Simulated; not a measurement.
Consider La (slab).

Input

```
crystal:
  lattice:
    - [3.7712917871, 0.0, 0.0]
    - [-1.8856458935, 3.2660344927, 0.0]
    - [0.0, 0.0, 27.2197447879]
  atoms:
    - { symbol: La, position: [0.3333333333, 0.6666666667, 0.2755352799] }
    - { symbol: La, position: [0.6666666667, 0.3333333333, 0.38776764] }
    - { symbol: La, position: [0.3333333333, 0.6666666667, 0.5] }
    - { symbol: La, position: [0.6666666667, 0.3333333333, 0.61223236] }
    - { symbol: La, position: [0.3333333333, 0.6666666667, 0.7244647201] }
basis:
  ecutwfc: 420
kpoints:
  mp_grid: { grid: [9, 9, 1] }
hamiltonian:
  xc: pbe
scf:
  occupations: { method: gaussian, width: 0.1 }
output:
  forces: true
  stress: true
  eigenvalues: true
  write_density: true
  write_potential: true
  elf: true
  volumetric_format: npy
efield:
  axis: 3
  dipole_correction: true
```

Command:

```sh
dft run input.yaml --threads 1 --pin off --max-ram 2560MiB --backend cpu --events-out ev --progress --plain --runs-dir out
```

Computed without spin polarisation.

Method: DFT PBE, scalar-relativistic, plane waves, PAW.

What can the converged valence pseudo-density and electron localisation function tell about the bonding?

La–La (3.77 Å): ρ is about 0.1 e/Å³ halfway; the ELF is about 0.15 at the midpoint (no shared electron pair shows on this line).

Does the calculation give a band gap?

It is gapless in this calculation (a metal or semimetal).

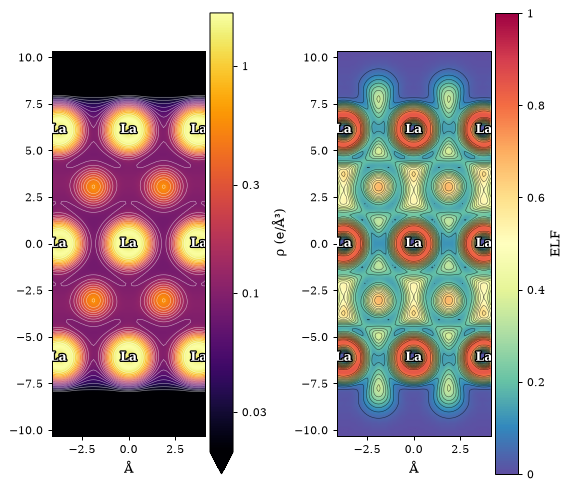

Computed valence pseudo-density and electron localisation function on the (100) plane of the calculation cell, a cut from vacuum to vacuum, in this order. 

In a PAW calculation such maps are meaningful between the atoms, not at the nuclei.

Cost: the PBE single point behind this (5 atoms in its input) took 22 s on one thread of Intel Xeon Platinum 8488C (Sapphire Rapids), with a peak memory of 0.54 GiB. The host was shared with other jobs. The program was a development build.
